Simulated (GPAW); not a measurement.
# A GW run on LiCl (Fm-3m) in GPAW, with inputs changed

A base run on LiCl (Fm-3m), then changed inputs.

Calculated with GPAW 26.7.0; LDA and many-body steps on it, plane waves.

## 1. Starting point

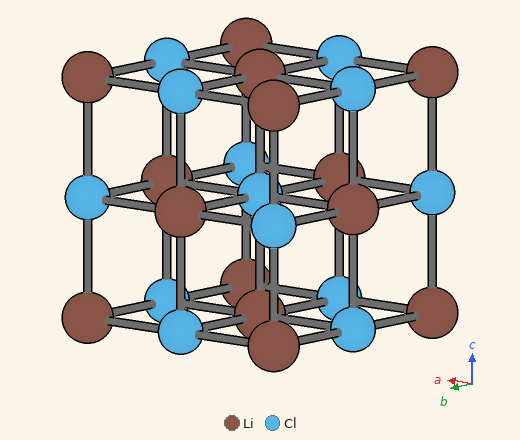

The cell as given, from a free direction (lithium brown, chlorine blue). This picture shows the conventional cell, with its axes. Some periodic images of atoms are drawn too.

As a file:

```xyz
2
Lattice="0.0000 2.5715 2.5715 2.5715 0.0000 2.5715 2.5715 2.5715 0.0000" Properties=species:S:1:pos:R:3 pbc="T T T"
Li    0.0000    0.0000    0.0000
Cl    2.5715    2.5715    2.5715
```

The cell and positions come from the Crystallography Open Database and are kept as given unless a step says otherwise.

## 2. Base

This step: GPAW 26.7.0; G0W0 on LDA, plane waves, PAW.

G0W0 replaces the xc potential by the self-energy, built once from these orbitals. Only a window of levels is corrected, while the sums run over the empty bands that the input names.

File run.py:

```python
import json
import numpy as np
from gpaw.mpi import world
from gpaw.response.g0w0 import G0W0

gw = G0W0('full.gpw',
    filename='gw',
    kpts=[0],
    bands=(2, 6),
    ecut=175,
    nbands=178,
    integrate_gamma='WS',
    ppa=True)
gw.calculate()
res = {mode: {k: v for k, v in r.items() if k != 'sigma_eskwn'}
       for mode, r in gw.all_results.items()}

if world.rank == 0:
    with open('result.json', 'w') as f:
        json.dump(res, f, default=lambda x: x.tolist())
```

Run with:

```
mpirun -n 4 gpaw python run.py
```

Numbers of over 12 decimals in the logs are rounded to 6 here.

What it wrote:

```text
Using integrator: PointIntegrator
FrequencyGridDescriptor(from 0.000+0.000j to 0.000+27.211j eV, 2 points)
Nonperiodic BCs:  [False False False]
Using integrator: PointIntegrator
FrequencyGridDescriptor(from 0.000+0.000j to 0.000+27.211j eV, 2 points)
Nonperiodic BCs:  [False False False]
  ___  _ _ _
 |   || | | |
 | | || | | |
 |__ ||_____|
 |___|

BZ k-points: Symmetries present (total): 48

  [... matrices ...]
216 k-points: 6 x 6 x 6 Monkhorst-Pack grid + [1/12,1/12,1/12]
16 k-points in the irreducible part of the Brillouin zone
       k-points in crystal coordinates                weights
   0:     0.00000000    0.00000000    0.00000000          1/216
   1:     0.16666667    0.16666667    0.00000000          6/216
   2:     0.16666667    0.16666667    0.16666667          8/216
   3:     0.33333333    0.16666667    0.16666667         12/216
   4:     0.33333333    0.33333333   -0.33333333         12/216
   5:     0.33333333    0.33333333    0.00000000          6/216
   6:     0.33333333    0.33333333    0.16666667         24/216
   7:     0.33333333    0.33333333    0.33333333          8/216
   8:     0.50000000    0.33333333   -0.33333333         24/216
   9:     0.50000000    0.33333333   -0.16666667         12/216
          ...
  15:     0.50000000    0.50000000    0.50000000          4/216

Distributing spins, k-points and bands (1 x 1 x 4) over 4 processes
Number of blocks: 1

Quasi particle states:
k-points (IBZ indices): [0]
Band range: (2, 6)
  [... matrices ...]
Computational parameters:
Plane wave cut-off: 175 eV
Number of bands: 178
Coulomb cutoff: None
Broadening: 0.1 eV

fxc modes: GW
Kernel: RPA
Using Godby-Needs plasmon-pole approximation:
  Fitting energy: i*E0, E0 = 1.000 Hartree
Summing all q:

Calculating screened Coulomb potential
No Coulomb truncation
FrequencyGridDescriptor(from 0.000+0.000j to 0.000+27.211j eV, 2 points)
Removing empty qpoint cache files...

Calculating chi0 body with:
    Ground state adapter containing:
    Number of spins: 1
    Number of kpoints: 216
    Number of irreducible kpoints: 16
    Number of completely occupied states: 4
    Number of partially occupied states: 4
    Occupied states memory: 0.565247 M / cpu

    Linear response parametrization:
    q_c: [1.3877787807814457e-17, 1.3877787807814457e-17, 1.3877787807814457e-17]
    Number of frequency points: 2
    Planewave cutoff: 175.0
    Number of bands: 178
    Number of planewaves: 169
    Broadening (eta): 1e-06
    comm.size: 4
    kncomm.size: 4
    blockcomm.size: 1

    Memory estimate of potentially large arrays:
        chi0_wGG: 0.871613 M / cpu
Integrating chi0 body.

Symmetries of q_c:
    Direct symmetries (Uq -> q): 48
    Indirect symmetries (TUq -> q): 0
In total 48 allowed symmetries.

  [... matrices ...]
16 groups of equivalent kpoints. 92.592593% reduction.

Integral kind: response function
Integrating chi0 head and wings.

Symmetries of q_c:
    Direct symmetries (Uq -> q): 48
    Indirect symmetries (TUq -> q): 0
In total 48 allowed symmetries.

  [... matrices ...]
16 groups of equivalent kpoints. 92.592593% reduction.

Integral kind: response function wings

Calculating chi0 body with:
    Ground state adapter containing:
    Number of spins: 1
    Number of kpoints: 216
    Number of irreducible kpoints: 16
    Number of completely occupied states: 4
    Number of partially occupied states: 4
[... the further q-points ...]

Results:
f:      Occupation numbers
eps:     KS-eigenvalues [eV]
vxc:     KS vxc [eV]
exx:     Exact exchange [eV]
sigma:   Self-energies [eV]
dsigma:  Self-energy derivatives
Z:       Renormalization factors
qp:      QP-energies [eV]

k-point 0 (0): (0.000, 0.000, 0.000)                GW
band       f     eps     vxc     exx   sigma  dsigma       Z      qp
                                                                   GW
   2   1.000   0.480 -17.216 -21.225   1.951  -0.243   0.804  -1.176
   3   1.000   0.480 -17.216 -21.225   1.951  -0.243   0.804  -1.175
   4   0.000   6.421 -11.221  -6.404  -3.528  -0.181   0.846   7.512
   5   0.000  12.096 -10.099  -4.495  -3.881  -0.194   0.837  13.539
```

It took 2 min on 4 MPI ranks of Arm Neoverse V1, shared host; peak memory 0.97 GiB; 8 min of CPU time.

This step gave:

| Property | Result |
| --- | --- |
| G0W0 gap on the points computed | 8.687 eV |
| least direct G0W0 gap on the computed points | 8.687 eV |
| Z at the valence top | 0.8044 |
| Z at the conduction bottom | 0.8465 |
| starting gap on the mesh | 5.941 eV |
| k of the valence top | 0, 0, 0 |
| k of the conduction bottom | 0, 0, 0 |

The gap on the mesh goes from 5.94 eV to 8.69 eV, a correction of +2.75 eV.

## 3. Fit frequency of the plasmon pole

Changes to run.py since step 2:

```diff
@@ -12,3 +12,4 @@
     integrate_gamma='WS',
-    ppa=True)
+    ppa=True,
+    E0=15.0)
 gw.calculate()
```

Run with:

```
mpirun -n 4 gpaw python run.py
```

What it wrote:

```text
Using integrator: PointIntegrator
FrequencyGridDescriptor(from 0.000+0.000j to 0.000+15.000j eV, 2 points)
Nonperiodic BCs:  [False False False]
Using integrator: PointIntegrator
FrequencyGridDescriptor(from 0.000+0.000j to 0.000+15.000j eV, 2 points)
Nonperiodic BCs:  [False False False]
  ___  _ _ _
 |   || | | |
 | | || | | |
 |__ ||_____|
 |___|

BZ k-points: Symmetries present (total): 48

  [... matrices ...]
216 k-points: 6 x 6 x 6 Monkhorst-Pack grid + [1/12,1/12,1/12]
16 k-points in the irreducible part of the Brillouin zone
       k-points in crystal coordinates                weights
   0:     0.00000000    0.00000000    0.00000000          1/216
   1:     0.16666667    0.16666667    0.00000000          6/216
   2:     0.16666667    0.16666667    0.16666667          8/216
[...]
9:     0.50000000    0.33333333   -0.16666667         12/216
          ...
  15:     0.50000000    0.50000000    0.50000000          4/216

Distributing spins, k-points and bands (1 x 1 x 4) over 4 processes
Number of blocks: 1

Quasi particle states:
k-points (IBZ indices): [0]
Band range: (2, 6)
  [... matrices ...]
Computational parameters:
Plane wave cut-off: 175 eV
Number of bands: 178
Coulomb cutoff: None
Broadening: 0.1 eV

fxc modes: GW
Kernel: RPA
Using Godby-Needs plasmon-pole approximation:
  Fitting energy: i*E0, E0 = 0.551 Hartree
Summing all q:

Calculating screened Coulomb potential
No Coulomb truncation
FrequencyGridDescriptor(from 0.000+0.000j to 0.000+15.000j eV, 2 points)
Removing empty qpoint cache files...

Calculating chi0 body with:
    Ground state adapter containing:
    Number of spins: 1
    Number of kpoints: 216
    Number of irreducible kpoints: 16
    Number of completely occupied states: 4
    Number of partially occupied states: 4
    Occupied states memory: 0.565247 M / cpu

    Linear response parametrization:
    q_c: [1.3877787807814457e-17, 1.3877787807814457e-17, 1.3877787807814457e-17]
    Number of frequency points: 2
    Planewave cutoff: 175.0
    Number of bands: 178
    Number of planewaves: 169
    Broadening (eta): 1e-06
    comm.size: 4
    kncomm.size: 4
    blockcomm.size: 1

    Memory estimate of potentially large arrays:
        chi0_wGG: 0.871613 M / cpu
Integrating chi0 body.

Symmetries of q_c:
    Direct symmetries (Uq -> q): 48
    Indirect symmetries (TUq -> q): 0
In total 48 allowed symmetries.

  [... matrices ...]
16 groups of equivalent kpoints. 92.592593% reduction.

Integral kind: response function
Integrating chi0 head and wings.

Symmetries of q_c:
    Direct symmetries (Uq -> q): 48
    Indirect symmetries (TUq -> q): 0
In total 48 allowed symmetries.

  [... matrices ...]
16 groups of equivalent kpoints. 92.592593% reduction.

Integral kind: response function wings

Calculating chi0 body with:
    Ground state adapter containing:
    Number of spins: 1
    Number of kpoints: 216
    Number of irreducible kpoints: 16
    Number of completely occupied states: 4
    Number of partially occupied states: 4
[... the further q-points ...]

Results:
f:      Occupation numbers
eps:     KS-eigenvalues [eV]
vxc:     KS vxc [eV]
exx:     Exact exchange [eV]
sigma:   Self-energies [eV]
dsigma:  Self-energy derivatives
Z:       Renormalization factors
qp:      QP-energies [eV]

k-point 0 (0): (0.000, 0.000, 0.000)                GW
band       f     eps     vxc     exx   sigma  dsigma       Z      qp
                                                                   GW
   2   1.000   0.480 -17.216 -21.225   2.040  -0.257   0.795  -1.086
   3   1.000   0.480 -17.216 -21.225   2.040  -0.257   0.795  -1.086
   4   0.000   6.421 -11.221  -6.404  -3.468  -0.190   0.840   7.555
   5   0.000  12.096 -10.099  -4.495  -3.816  -0.202   0.832  13.584
```

It took 2 min on 4 MPI ranks; peak memory 0.98 GiB.

Numbers from this step:

- G0W0 gap on the points computed: 8.641 eV
- least direct G0W0 gap on the computed points: 8.641 eV
- Z at the valence top: 0.7955
- Z at the conduction bottom: 0.8401
- starting gap on the mesh: 5.941 eV
- k of the valence top: 0, 0, 0
- k of the conduction bottom: 0, 0, 0

Against G0W0 in GPAW (6×6×6 mesh, 178 bands, screening to 175 eV, Godby-Needs plasmon pole), the gap moves by −0.046 eV.

## 4. Wider window of levels

Changes to run.py since step 3:

```diff
@@ -8,3 +8,3 @@
     kpts=[0],
-    bands=(2, 6),
+    bands=(0, 8),
     ecut=175,
@@ -12,4 +12,3 @@
     integrate_gamma='WS',
-    ppa=True,
-    E0=15.0)
+    ppa=True)
 gw.calculate()
```

Run with:

```
mpirun -n 4 gpaw python run.py
```

What it wrote:

```text
Using integrator: PointIntegrator
FrequencyGridDescriptor(from 0.000+0.000j to 0.000+27.211j eV, 2 points)
Nonperiodic BCs:  [False False False]
Using integrator: PointIntegrator
FrequencyGridDescriptor(from 0.000+0.000j to 0.000+27.211j eV, 2 points)
Nonperiodic BCs:  [False False False]
  ___  _ _ _
 |   || | | |
 | | || | | |
 |__ ||_____|
 |___|

BZ k-points: Symmetries present (total): 48

  [... matrices ...]
216 k-points: 6 x 6 x 6 Monkhorst-Pack grid + [1/12,1/12,1/12]
16 k-points in the irreducible part of the Brillouin zone
[...]
sigma:   Self-energies [eV]
dsigma:  Self-energy derivatives
Z:       Renormalization factors
qp:      QP-energies [eV]

k-point 0 (0): (0.000, 0.000, 0.000)                GW
band       f     eps     vxc     exx   sigma  dsigma       Z      qp
                                                                   GW
   0   1.000 -12.845 -17.769 -27.111   7.737  -0.990   0.503 -13.652
   1   1.000   0.480 -17.216 -21.225   1.951  -0.243   0.804  -1.176
   2   1.000   0.480 -17.216 -21.225   1.951  -0.243   0.804  -1.176
[...]
6   0.000  12.096 -10.099  -4.495  -3.881  -0.194   0.837  13.539
   7   0.000  12.096 -10.099  -4.495  -3.881  -0.194   0.837  13.539
```

Wall time 2.6 min (4 MPI ranks); peak memory 1 GiB.

This step gave:

| Quantity | Value |
| --- | --- |
| G0W0 gap on the points computed | 8.687 eV |
| least direct G0W0 gap on the computed points | 8.687 eV |
| starting gap on the mesh | 5.941 eV |
| k of the valence top | 0, 0, 0 |
| k of the conduction bottom | 0, 0, 0 |

Against G0W0 in GPAW (6×6×6 mesh, 178 bands, screening to 175 eV, Godby-Needs plasmon pole), the gap moves by +0.000 eV.

## 5. Fewer bands

Changes to run.py since step 4:

```diff
@@ -8,5 +8,5 @@
     kpts=[0],
-    bands=(0, 8),
+    bands=(2, 6),
     ecut=175,
-    nbands=178,
+    nbands=14,
     integrate_gamma='WS',
```

Run with:

```
mpirun -n 4 gpaw python run.py
```

What it wrote:

```text
Using integrator: PointIntegrator
FrequencyGridDescriptor(from 0.000+0.000j to 0.000+27.211j eV, 2 points)
Nonperiodic BCs:  [False False False]
Using integrator: PointIntegrator
FrequencyGridDescriptor(from 0.000+0.000j to 0.000+27.211j eV, 2 points)
Nonperiodic BCs:  [False False False]
  ___  _ _ _
 |   || | | |
 | | || | | |
 |__ ||_____|
 |___|

BZ k-points: Symmetries present (total): 48

  [... matrices ...]
216 k-points: 6 x 6 x 6 Monkhorst-Pack grid + [1/12,1/12,1/12]
16 k-points in the irreducible part of the Brillouin zone
       k-points in crystal coordinates                weights
   0:     0.00000000    0.00000000    0.00000000          1/216
   1:     0.16666667    0.16666667    0.00000000          6/216
   2:     0.16666667    0.16666667    0.16666667          8/216
[...]
9:     0.50000000    0.33333333   -0.16666667         12/216
          ...
  15:     0.50000000    0.50000000    0.50000000          4/216

Distributing spins, k-points and bands (1 x 1 x 4) over 4 processes
Number of blocks: 1

Quasi particle states:
k-points (IBZ indices): [0]
Band range: (2, 6)
  [... matrices ...]
Computational parameters:
Plane wave cut-off: 175 eV
Number of bands: 14
Coulomb cutoff: None
Broadening: 0.1 eV

fxc modes: GW
Kernel: RPA
Using Godby-Needs plasmon-pole approximation:
  Fitting energy: i*E0, E0 = 1.000 Hartree
Summing all q:

Calculating screened Coulomb potential
No Coulomb truncation
FrequencyGridDescriptor(from 0.000+0.000j to 0.000+27.211j eV, 2 points)
Removing empty qpoint cache files...

Calculating chi0 body with:
    Ground state adapter containing:
    Number of spins: 1
    Number of kpoints: 216
    Number of irreducible kpoints: 16
    Number of completely occupied states: 4
    Number of partially occupied states: 4
    Occupied states memory: 0.565247 M / cpu

    Linear response parametrization:
    q_c: [1.3877787807814457e-17, 1.3877787807814457e-17, 1.3877787807814457e-17]
    Number of frequency points: 2
    Planewave cutoff: 175.0
    Number of bands: 14
    Number of planewaves: 169
    Broadening (eta): 1e-06
    comm.size: 4
    kncomm.size: 4
    blockcomm.size: 1

    Memory estimate of potentially large arrays:
        chi0_wGG: 0.871613 M / cpu
Integrating chi0 body.

Symmetries of q_c:
    Direct symmetries (Uq -> q): 48
    Indirect symmetries (TUq -> q): 0
In total 48 allowed symmetries.

  [... matrices ...]
16 groups of equivalent kpoints. 92.592593% reduction.

Integral kind: response function
Integrating chi0 head and wings.

Symmetries of q_c:
    Direct symmetries (Uq -> q): 48
    Indirect symmetries (TUq -> q): 0
In total 48 allowed symmetries.

  [... matrices ...]
16 groups of equivalent kpoints. 92.592593% reduction.

Integral kind: response function wings

Calculating chi0 body with:
    Ground state adapter containing:
    Number of spins: 1
    Number of kpoints: 216
    Number of irreducible kpoints: 16
    Number of completely occupied states: 4
    Number of partially occupied states: 4
[... the further q-points ...]

Results:
f:      Occupation numbers
eps:     KS-eigenvalues [eV]
vxc:     KS vxc [eV]
exx:     Exact exchange [eV]
sigma:   Self-energies [eV]
dsigma:  Self-energy derivatives
Z:       Renormalization factors
qp:      QP-energies [eV]

k-point 0 (0): (0.000, 0.000, 0.000)                GW
band       f     eps     vxc     exx   sigma  dsigma       Z      qp
                                                                   GW
   2   1.000   0.480 -17.216 -21.225   3.044  -0.234   0.811  -0.302
   3   1.000   0.480 -17.216 -21.225   3.045  -0.234   0.811  -0.302
   4   0.000   6.421 -11.221  -6.404  -2.749  -0.168   0.856   8.192
   5   0.000  12.096 -10.099  -4.495  -2.510  -0.165   0.859  14.753
```

Elapsed: 17 s, on 4 MPI ranks; peak memory 0.87 GiB; 69 s of CPU time.

Numbers from this step:

| Property | Result |
| --- | --- |
| G0W0 gap on the points computed | 8.493 eV |
| least direct G0W0 gap on the computed points | 8.493 eV |
| Z at the valence top | 0.8106 |
| Z at the conduction bottom | 0.8560 |
| starting gap on the mesh | 5.941 eV |
| k of the valence top | 0, 0, 0 |
| k of the conduction bottom | 0, 0, 0 |

[end of part 1 of 2]

[Paths, hosts, dates, memory and timing lines, banners, echoed tables and standing remarks are left out of the program output.]

[Logs are printed without paths, hosts, clocks, repeated set-up lines and the standing remarks that a program may print on its own settings, such as how far it seeks lower states.]

[Runs of the session that timed out or met a known fault of the program may be left out.]

[Hosts, paths, dates, database ids (printed as entryN), source tags and the programs' standing remarks are cut or masked in the printed files.]
